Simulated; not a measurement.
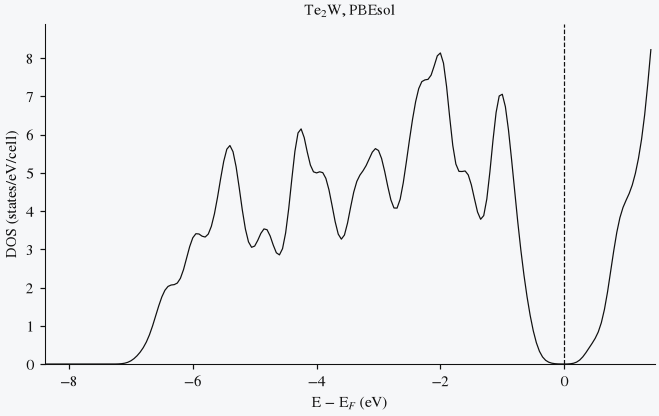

Density of states. Energies are counted from the Fermi level. The curve is built from the levels of the k mesh with Gaussians 0.3 eV wide, which also blur the band edges.

The input:

```
crystal:
  lattice:
    - [3.4967025872, 0.0, 0.0]
    - [-1.7483512936, 3.02823327, 0.0]
    - [0.0, 0.0, 14.0782262191]
  atoms:
    - { symbol: Te, position: [0.3333333333, 0.6666666667, 0.8787918651] }
    - { symbol: Te, position: [0.6666666667, 0.3333333333, 0.1212081349] }
    - { symbol: Te, position: [0.6666666667, 0.3333333333, 0.3787918651] }
    - { symbol: Te, position: [0.3333333333, 0.6666666667, 0.6212081349] }
    - { symbol: W, position: [0.3333333333, 0.6666666667, 0.25] }
    - { symbol: W, position: [0.6666666667, 0.3333333333, 0.75] }
kpoints:
  mp_grid: { grid: [12, 12, 2] }
  band_path:
    path:
      - [0.0, 0.0, 0.0]
      - [0.5, 0.0, 0.0]
      - [0.3333333333, 0.3333333333, 0.0]
      - [0.0, 0.0, 0.5]
      - [0.5, 0.0, 0.5]
      - [0.3333333333, 0.3333333333, 0.5]
    npoints: 1
hamiltonian:
  xc: pbesol
scf:
  occupations: { method: fermi_dirac, width: 0.03 }
  n_extra_bands: 5
output:
  forces: true
  stress: true
  eigenvalues: true
```

Command:
```bash
dft run input.yaml --threads 2 --pin off --max-ram 20275MiB --backend cpu --events-out ev --progress --plain --runs-dir out
```

Question: Metal or insulator, going by the density of states?

Answer: There is a gap; over the k points computed it is 0.84 eV (indirect; the smallest direct gap is 1.08 eV).

Question: How wide is the upper valence band?

Answer: The upper group of valence states starts about 6.5 eV under the valence-band top (which lies at −0.4 eV on this axis), with a gap beneath it; it holds about 28 electrons a cell.

Spin-orbit coupling is left out, which matters for W and Te.

The PBEsol single point behind this (6 atoms in its input) took 6.3 s on 2 threads of AMD EPYC 7R13 (Zen 3), with a peak memory of 0.57 GiB. The host was shared with other jobs. The program was a development build.
